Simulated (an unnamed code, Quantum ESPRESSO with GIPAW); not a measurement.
# Second-order quadrupolar lines: ¹⁷O in SiO₂

SiO₂ in the orthorhombic space group Ccce. Shieldings were computed by the GIPAW method with PBEsol in Quantum ESPRESSO, after the atoms had been relaxed in the given cell. The field gradients at the nuclei come from a PBEsol calculation by the unnamed code on the same atoms. ¹⁷O has spin 5/2. Drawn is its central transition under fast spinning, to second order in the quadrupolar coupling, with 3.5 ppm of broadening; dotted lines mark the isotropic shifts.

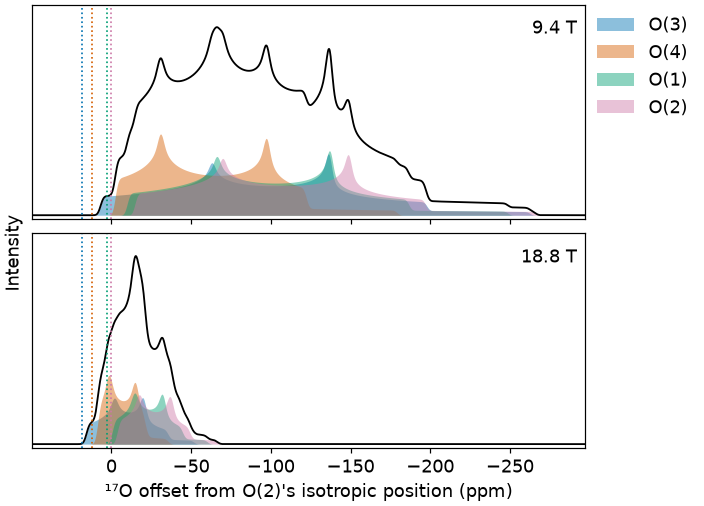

| site | neighbours | atoms in the computed cell | offset (ppm) | C_Q (MHz) | η |
| --- | --- | --- | --- | --- | --- |
| O(3) | the bridge Si–O–Si (angle 174°) | 4 | 18.5 | 7.31 | 0.45 |
| O(4) | the bridge Si–O–Si (angle 128°) | 4 | 12.3 | 6.10 | 0.26 |
| O(1) | the bridge Si–O–Si (angle 180°) | 4 | 2.6 | 6.93 | 0.40 |
| O(2) | the bridge Si–O–Si (angle 178°) | 4 | 0.0 | 7.15 | 0.37 |

Each site gives one such line: its steps and horns come from crystallites in all orientations, not from several sites. In silica, couplings of ¹⁷O computed this way come out about a tenth above measured ones. The second-order effect pulls the line to the right of its isotropic position, the centre of gravity of O(3) by 116.1 ppm at 9.4 T and by 29.0 ppm at 18.8 T. In ppm it falls with the square of the field, so the width shrinks by the same factor, 4.0. This is not the usual form of SiO₂, which has the space group P3₁21.

Wall times in the study that this comes from, which may hold more runs than are used here (PBEsol, SiO2, 24 atoms, k-mesh 3×3×2), on shared hosts:

| program | run | cutoff | hardware | wall time |
| --- | --- | --- | --- | --- |
| unnamed code | SCF and fields at the nuclei | 420 eV | 4 threads of Arm Neoverse V1 | 9.6 s |

Each time is that of one step. Some steps read the files of earlier runs, which need not all be listed here.

[This study's Quantum ESPRESSO runs used a patched development version (8.0dev).]
